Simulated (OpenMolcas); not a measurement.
## Run report: Tc³⁺, multiconfigurational calculation

Tc³⁺. Computed at this level: state-averaged SS-CASPT2, IPEA shift 0.25, real shift 0.2 hartree, closed shells 4s 4p correlated, active space 4 electrons in the shell 4d, basis ANO-RCC-VTZP, DKH2 scalar Hamiltonian, spin-orbit coupling by RASSI with atomic mean-field integrals (OpenMolcas).

## Input
```
&GATEWAY
Coord
1

Tc 0.0 0.0 0.0
Basis=ANO-RCC-VTZP
Group=XYZ
NoMove
AngMom=0.0 0.0 0.0
AMFI
&SEWARD
&RASSCF
FileOrb=start.orb
Symmetry=1
Spin=5
nActEl=4 0 0
Inactive=9 9
Ras2=5 0
CIRoot=5 5 1
SDav=5
CIMx=300
Iter=120 100
PrWF=0.3
OrbListing=Nothing
MaxOrb=0
Atom
>>> COPY $Project.JobIph JOB001
&RASSCF
FileOrb=start.orb
Symmetry=1
Spin=3
nActEl=4 0 0
Inactive=9 9
Ras2=5 0
CIRoot=45 45 1
SDav=45
CIMx=300
Iter=120 100
PrWF=0.3
OrbListing=Nothing
MaxOrb=0
Atom
>>> COPY $Project.JobIph JOB002
&RASSCF
FileOrb=start.orb
Symmetry=1
Spin=1
nActEl=4 0 0
Inactive=9 9
Ras2=5 0
CIRoot=50 50 1
SDav=50
CIMx=300
Iter=120 100
PrWF=0.3
OrbListing=Nothing
MaxOrb=0
Atom
>>> COPY $Project.JobIph JOB003
&RASSI
NrOfJobIphs=3 5 45 50
1 2 3 4 5
1 2 3 4 5 6 7 8 9 10 11 12 13 14 15 16 17 18 19 20 21 22 23 24 25 26 27
28 29 30 31 32 33 34 35 36 37 38 39 40 41 42 43 44 45
1 2 3 4 5 6 7 8 9 10 11 12 13 14 15 16 17 18 19 20 21 22 23 24 25 26 27
28 29 30 31 32 33 34 35 36 37 38 39 40 41 42 43 44 45 46 47 48 49 50
IphNames
JOB001
JOB002
JOB003
EJob
SpinOrbit
DIPRint=1.0
SOCoupling=1000.0
Subsets=2
MEES
Property=10
'ANGMOM' 1 'ANGMOM' 2 'ANGMOM' 3 'MLTPL  1' 1 'MLTPL  1' 2 'MLTPL  1' 3
'AMFI' 1 'AMFI' 2 'AMFI' 3 'MLTPL  2' 6
SOProperty=3
'ANGMOM' 1 'ANGMOM' 2 'ANGMOM' 3
>>> COPY JOB001 $Project.JobIph
&CASPT2
Multistate=5 1 2 3 4 5
Frozen=8 6
IPEA=0.25
Shift=0.2
MaxIter=60
WThr=0.0 0.3 0.05
PrWF=0.5
NoMix
>>> COPY JOB002 $Project.JobIph
&CASPT2
Multistate=45 1 2 3 4 5 6 7 8 9 10 11 12 13 14 15 16 17 18 19 20 21 22
23 24 25 26 27 28 29 30 31 32 33 34 35 36 37 38 39 40 41 42 43 44 45
Frozen=8 6
IPEA=0.25
Shift=0.2
MaxIter=60
WThr=0.0 0.3 0.05
PrWF=0.5
NoMix
>>> COPY JOB003 $Project.JobIph
&CASPT2
Multistate=50 1 2 3 4 5 6 7 8 9 10 11 12 13 14 15 16 17 18 19 20 21 22
23 24 25 26 27 28 29 30 31 32 33 34 35 36 37 38 39 40 41 42 43 44 45 46
47 48 49 50
Frozen=8 6
IPEA=0.25
Shift=0.2
MaxIter=60
WThr=0.0 0.3 0.05
PrWF=0.5
NoMix
```

The file start.orb holds starting orbitals from an earlier step. A driver script formed the levels outside the program, from RASSI's spin-orbit matrix and the CASPT2 energies (for multi-state variants, the effective Hamiltonian), averaged over the components of each term or state. The log and the time are those of the CASPT2 step.

Run as:
```bash
OMP_NUM_THREADS=1 MOLCAS_MEM=1689 MOLCAS_PROJECT=a pymolcas a.inp > a.log  # once for each step of the input, in one work folder
```

## Output (extracts)
```
--- CASPT2 ---
Orbital specifications:
      -----------------------

      Symmetry species                           1   2
                                                ag  au
      Frozen orbitals                            8   6
      Inactive orbitals                          1   3
      Active orbitals                            5   0
      Secondary orbitals                        22  23
      Deleted orbitals                           0   0
      Number of basis functions                 36  32
Type of calculation                        MS-CASPT2
      Fock operator                              state-specific
      IPEA shift                                 0.25
      Real shift                                 0.20
      Imaginary shift                            0.00
      The input orbitals will be transformed to quasi-canonical
Reference energy:       -4280.6940248270
      E2 (Non-variational):      -0.3166107465
      Shift correction:          -0.0108112922
      E2 (Variational):          -0.3274220387
      Total energy:           -4281.0214468657
      Residual norm:              0.0000001146
      Reference weight:           0.94872
      Contributions to the CASPT2 correlation energy
      Active & Virtual Only:         -0.0370937034
      One Inactive Excited:          -0.1549736826
      Two Inactive Excited:          -0.1245433605
Reference energy:       -4280.6940248270
      E2 (Non-variational):      -0.3166429957
      Shift correction:          -0.0108147133
      E2 (Variational):          -0.3274577091
      Total energy:           -4281.0214825361
      Residual norm:              0.0000001181
      Reference weight:           0.94870
      Contributions to the CASPT2 correlation energy
      Active & Virtual Only:         -0.0370937877
      One Inactive Excited:          -0.1550069853
      Two Inactive Excited:          -0.1245422227
::    CASPT2 Root  1     Total energy:  -4281.02144687
::    CASPT2 Root  2     Total energy:  -4281.02148254
::    CASPT2 Root  3     Total energy:  -4281.02146287
::    CASPT2 Root  4     Total energy:  -4281.02147489
::    CASPT2 Root  5     Total energy:  -4281.02148799
::    MS-CASPT2 Root  1     Total energy:  -4281.02149289
::    MS-CASPT2 Root  2     Total energy:  -4281.02148779
::    MS-CASPT2 Root  3     Total energy:  -4281.02147057
::    MS-CASPT2 Root  4     Total energy:  -4281.02146019
::    MS-CASPT2 Root  5     Total energy:  -4281.02144372
--- CASPT2 ---
Orbital specifications:
      -----------------------

      Symmetry species                           1   2
                                                ag  au
      Frozen orbitals                            8   6
      Inactive orbitals                          1   3
      Active orbitals                            5   0
      Secondary orbitals                        22  23
      Deleted orbitals                           0   0
      Number of basis functions                 36  32
Type of calculation                        MS-CASPT2
      Fock operator                              state-specific
      IPEA shift                                 0.25
      Real shift                                 0.20
      Imaginary shift                            0.00
      The input orbitals will be transformed to quasi-canonical
Reference energy:       -4280.6147133704
      E2 (Non-variational):      -0.3253082817
      Shift correction:          -0.0113831673
      E2 (Variational):          -0.3366914490
      Total energy:           -4280.9514048194
      Residual norm:              0.0000000635
      Reference weight:           0.94615
      Contributions to the CASPT2 correlation energy
      Active & Virtual Only:         -0.0400827915
      One Inactive Excited:          -0.1638193323
      Two Inactive Excited:          -0.1214061580
Reference energy:       -4280.6147133704
      E2 (Non-variational):      -0.3251311786
      Shift correction:          -0.0113509446
      E2 (Variational):          -0.3364821232
      Total energy:           -4280.9511954936
      Residual norm:              0.0000000552
      Reference weight:           0.94629
      Contributions to the CASPT2 correlation energy
      Active & Virtual Only:         -0.0399155117
      One Inactive Excited:          -0.1637919876
      Two Inactive Excited:          -0.1214236793
::    CASPT2 Root  1     Total energy:  -4280.95140482
::    CASPT2 Root  2     Total energy:  -4280.95119549
::    CASPT2 Root  3     Total energy:  -4280.95122319
::    CASPT2 Root  4     Total energy:  -4280.95122751
::    CASPT2 Root  5     Total energy:  -4280.95119071
::    CASPT2 Root  6     Total energy:  -4280.95120499
::    CASPT2 Root  7     Total energy:  -4280.95126780
::    CASPT2 Root  8     Total energy:  -4280.95127410
::    CASPT2 Root  9     Total energy:  -4280.95131703
::    CASPT2 Root 10     Total energy:  -4280.95125224
::    CASPT2 Root 11     Total energy:  -4280.95134316
::    CASPT2 Root 12     Total energy:  -4280.94885846
::    CASPT2 Root 13     Total energy:  -4280.94884931
::    CASPT2 Root 14     Total energy:  -4280.94883813
::    CASPT2 Root 15     Total energy:  -4280.94474728
::    CASPT2 Root 16     Total energy:  -4280.94466711
::    CASPT2 Root 17     Total energy:  -4280.94483170
::    CASPT2 Root 18     Total energy:  -4280.94495713
::    CASPT2 Root 19     Total energy:  -4280.94485343
::    CASPT2 Root 20     Total energy:  -4280.94455997
::    CASPT2 Root 21     Total energy:  -4280.94506352
::    CASPT2 Root 22     Total energy:  -4280.93699677
::    CASPT2 Root 23     Total energy:  -4280.93715305
::    CASPT2 Root 24     Total energy:  -4280.93711841
::    CASPT2 Root 25     Total energy:  -4280.93703343
::    CASPT2 Root 26     Total energy:  -4280.93708409
::    CASPT2 Root 27     Total energy:  -4280.93700563
::    CASPT2 Root 28     Total energy:  -4280.93712171
::    CASPT2 Root 29     Total energy:  -4280.93705605
::    CASPT2 Root 30     Total energy:  -4280.93713619
--- CASPT2 ---
Orbital specifications:
      -----------------------

      Symmetry species                           1   2
                                                ag  au
      Frozen orbitals                            8   6
      Inactive orbitals                          1   3
      Active orbitals                            5   0
      Secondary orbitals                        22  23
      Deleted orbitals                           0   0
      Number of basis functions                 36  32
Type of calculation                        MS-CASPT2
      Fock operator                              state-specific
      IPEA shift                                 0.25
      Real shift                                 0.20
      Imaginary shift                            0.00
      The input orbitals will be transformed to quasi-canonical
Reference energy:       -4280.5752019403
      E2 (Non-variational):      -0.3294698900
      Shift correction:          -0.0116049945
      E2 (Variational):          -0.3410748844
      Total energy:           -4280.9162768247
      Residual norm:              0.0000000386
      Reference weight:           0.94516
      Contributions to the CASPT2 correlation energy
      Active & Virtual Only:         -0.0412229728
      One Inactive Excited:          -0.1686033565
      Two Inactive Excited:          -0.1196435606
Reference energy:       -4280.5752019403
      E2 (Non-variational):      -0.3292149099
      Shift correction:          -0.0115856503
      E2 (Variational):          -0.3408005602
      Total energy:           -4280.9160025005
      Residual norm:              0.0000000358
      Reference weight:           0.94524
      Contributions to the CASPT2 correlation energy
      Active & Virtual Only:         -0.0410813844
      One Inactive Excited:          -0.1685779738
      Two Inactive Excited:          -0.1195555517
::    CASPT2 Root  1     Total energy:  -4280.91627682
::    CASPT2 Root  2     Total energy:  -4280.91600250
::    CASPT2 Root  3     Total energy:  -4280.91616691
::    CASPT2 Root  4     Total energy:  -4280.91609614
::    CASPT2 Root  5     Total energy:  -4280.91603541
::    CASPT2 Root  6     Total energy:  -4280.91592015
::    CASPT2 Root  7     Total energy:  -4280.91629777
::    CASPT2 Root  8     Total energy:  -4280.91607443
::    CASPT2 Root  9     Total energy:  -4280.91624604
::    CASPT2 Root 10     Total energy:  -4280.91629762
::    CASPT2 Root 11     Total energy:  -4280.91582608
::    CASPT2 Root 12     Total energy:  -4280.91630992
::    CASPT2 Root 13     Total energy:  -4280.91624839
::    CASPT2 Root 14     Total energy:  -4280.91314074
::    CASPT2 Root 15     Total energy:  -4280.91282639
::    CASPT2 Root 16     Total energy:  -4280.91304873
::    CASPT2 Root 17     Total energy:  -4280.91315036
::    CASPT2 Root 18     Total energy:  -4280.91312240
::    CASPT2 Root 19     Total energy:  -4280.91267899
::    CASPT2 Root 20     Total energy:  -4280.91384255
::    CASPT2 Root 21     Total energy:  -4280.91283206
::    CASPT2 Root 22     Total energy:  -4280.91293294
::    CASPT2 Root 23     Total energy:  -4280.90072255
::    CASPT2 Root 24     Total energy:  -4280.89226639
::    CASPT2 Root 25     Total energy:  -4280.89205273
::    CASPT2 Root 26     Total energy:  -4280.89214770
::    CASPT2 Root 27     Total energy:  -4280.89197049
::    CASPT2 Root 28     Total energy:  -4280.89228817
::    CASPT2 Root 29     Total energy:  -4280.87433893
::    CASPT2 Root 30     Total energy:  -4280.87443860
```

## Spin-orbit levels, grouped by J and assigned

| Configuration | Level | E (cm⁻¹) | LS purity (%) | Landé g |
| --- | --- | --- | --- | --- |
| 4d⁴ | ⁵D₀ | 0 | 98 | – |
| 4d⁴ | ⁵D₁ | 346 | 99 | 1.501 |
| 4d⁴ | ⁵D₂ | 944 | 99 | 1.500 |
| 4d⁴ | ⁵D₃ | 1,711 | 99 | 1.499 |
| 4d⁴ | ⁵D₄ | 2,592 | 99 | 1.498 |
| 4d⁴ | ³P₀ | 14,700 | 94 | – |
| 4d⁴ | ³H₄ | 16,000 | 84 | 0.847 |
| 4d⁴ | ³P₁ | 16,480 | 98 | 1.490 |
| 4d⁴ | ³H₅ | 16,820 | 93 | 1.046 |
| 4d⁴ | ³H₆ | 17,540 | 98 | 1.163 |
| 4d⁴ | ³F₃ | 17,880 | 69 | 0.983 |
| 4d⁴ | ³F₂ | 18,040 | 98 | 0.675 |
| 4d⁴ | ³F₄ | 18,380 | 73 | 1.172 |
| 4d⁴ | ³P₂ | 19,010 | 96 | 1.487 |
| 4d⁴ | ³G₃ | 20,260 | 69 | 0.854 |
| 4d⁴ | ³G₄ | 20,730 | 76 | 1.076 |
| 4d⁴ | ³G₅ | 21,260 | 93 | 1.188 |
| 4d⁴ | ³D₃ | 24,350 | 98 | 1.328 |
| 4d⁴ | ³D₂ | 24,580 | 91 | 1.166 |
| 4d⁴ | ³D₁ | 24,960 | 99 | 0.512 |
| 4d⁴ | ¹I₆ | 25,140 | 98 | 1.004 |
| 4d⁴ | ¹G₄ | 26,390 | 89 | 1.010 |
| 4d⁴ | ¹S₀ | 28,770 | 95 | – |
| 4d⁴ | ¹D₂ | 30,580 | 92 | 1.010 |
| 4d⁴ | ¹F₃ | 34,040 | 95 | 1.006 |
| 4d⁴ | ³P₂ | 39,490 | 98 | 1.493 |
| 4d⁴ | ³F₄ | 40,470 | 98 | 1.245 |
| 4d⁴ | ³F₂ | 40,730 | 99 | 0.672 |
| 4d⁴ | ³F₃ | 40,930 | 96 | 1.081 |
| 4d⁴ | ³P₁ | 41,270 | 100 | 1.500 |
| 4d⁴ | ³P₀ | 42,200 | 99 | – |
| 4d⁴ | ¹G₄ | 46,210 | 98 | 1.005 |
| 4d⁴ | ¹D₂ | 60,340 | 100 | 1.000 |
| 4d⁴ | ¹S₀ | 78,020 | 100 | – |

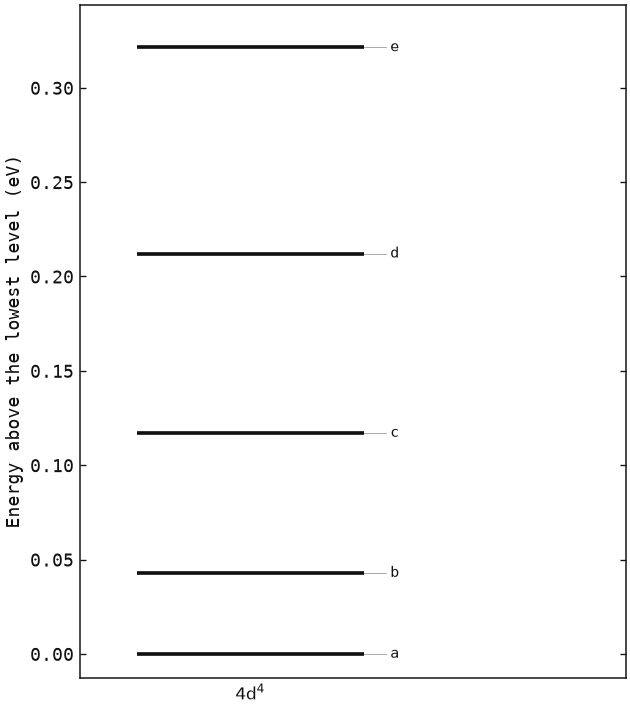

*The lowest computed levels of Tc³⁺ (technetium, Z = 43), 5 of them lettered.*

a: 4d⁴ ⁵D₀ at 0; b: 4d⁴ ⁵D₁ at 0.0429 eV; c: 4d⁴ ⁵D₂ at 0.117 eV; d: 4d⁴ ⁵D₃ at 0.212 eV; e: 4d⁴ ⁵D₄ at 0.321 eV.

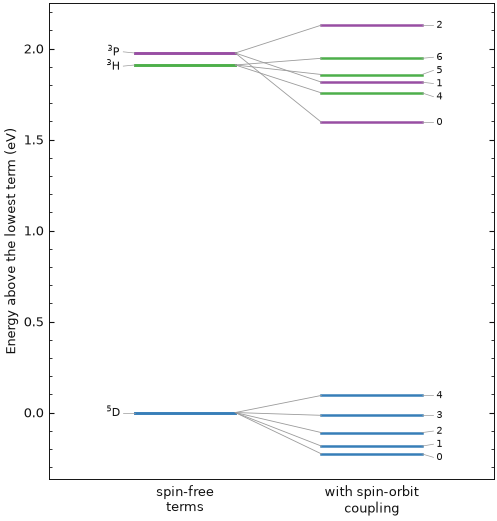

*Terms of Tc IV (Tc³⁺) without and with spin-orbit coupling; numbers at the right are J.*

⁵D (at 0) splits over 0.321 eV into J = 0, 1, 2, 3, 4 from the bottom up (normal); ³H (at 1.91 eV) splits over 0.190 eV into J = 4, 5, 6 from the bottom up (normal); ³P (at 1.98 eV) splits over 0.534 eV into J = 0, 1, 2 from the bottom up (normal). The ground level lies 0.227 eV below the lowest term.

## Summary

- outcome: converged; degenerate states are split by up to 359 cm⁻¹
- lowest level: 4d⁴ ⁵D₀
- first excited level: 4d⁴ ⁵D₁, 346 cm⁻¹
- energy of the lowest spin-free term: −4281.02147 hartree
- energy of the lowest spin-orbit level: −4281.02982 hartree
- CASPT2 correlation energy: −0.3274 hartree
- largest spread among components of a term: 359.4 cm⁻¹
- lowest reference weight: 0.933
- hardware: 1 CPU thread, shared host
- wall time: 37 s

## Notes

The components of ³F, which symmetry makes degenerate, are split by 359 cm⁻¹ in CASPT2, and those of 8 more by over 50 cm⁻¹. This is an artefact; the levels of such states rest on averages and are uncertain by about as much. The run is of multi-state type; this report uses its single-state energies. Limits: only configurations of the active space are included; levels of higher terms that fall inside the range are not drawn.
